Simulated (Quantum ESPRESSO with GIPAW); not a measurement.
# Si: ²⁹Si shift tensor and powder pattern

Si in the cubic space group I4̄3m. The magnetic shielding tensors come from a GIPAW calculation (PBEsol, Quantum ESPRESSO), after the atoms had been relaxed in the given cell. Shifts (zero: tetramethylsilane) follow from the shieldings by a line fitted to 6 measured values of other solids, which scatter about it by 4.8 ppm. The plot shows what one of the Si sites, Si(4), would give in a powder that doesn't spin, from the shielding tensor alone; couplings to other nuclei are left out, and 2.5 ppm of broadening is added. The tensor is scaled by the slope of the line, as the shift is.

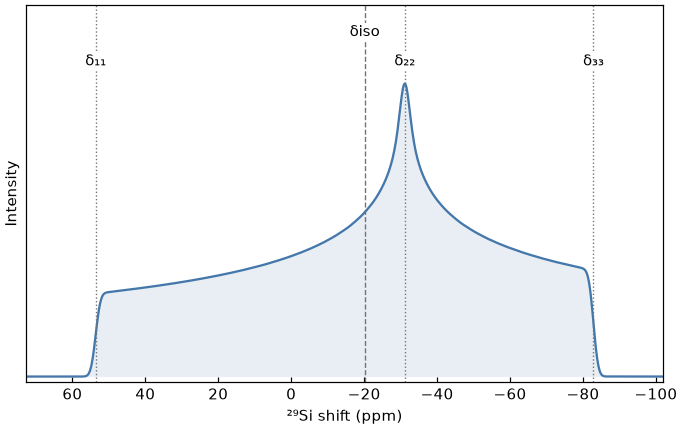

## Questions

1. At which shifts do the tensor's principal values lie?
2. Where would the line stand under fast magic-angle spinning?
3. How large is the span?

## Answers

1. 53.6, −31.1 and −82.9 ppm: the two ends and the peak between them.
2. At their mean, −20.1 ppm.
3. 136.5 ppm.

Si(4) has four Si at 2.34 to 2.40 Å. Si normally takes another structure (Fd3̄m).

Measured cost of this study's runs, whether or not they are used above (PBEsol, Si, 23 atoms, k-mesh 5×5×5, cutoff 55 Ry), all on 8 MPI ranks of Arm Neoverse V2, shared host:

| program | run | wall time |
| --- | --- | --- |
| Quantum ESPRESSO's pw.x | SCF | 3.1 min |
| Quantum ESPRESSO's gipaw.x | NMR shieldings | 24 min |

Each time is that of one step. Some steps read the files of earlier runs, which need not all be listed here.

[This study's Quantum ESPRESSO runs used a patched development version (8.0dev).]
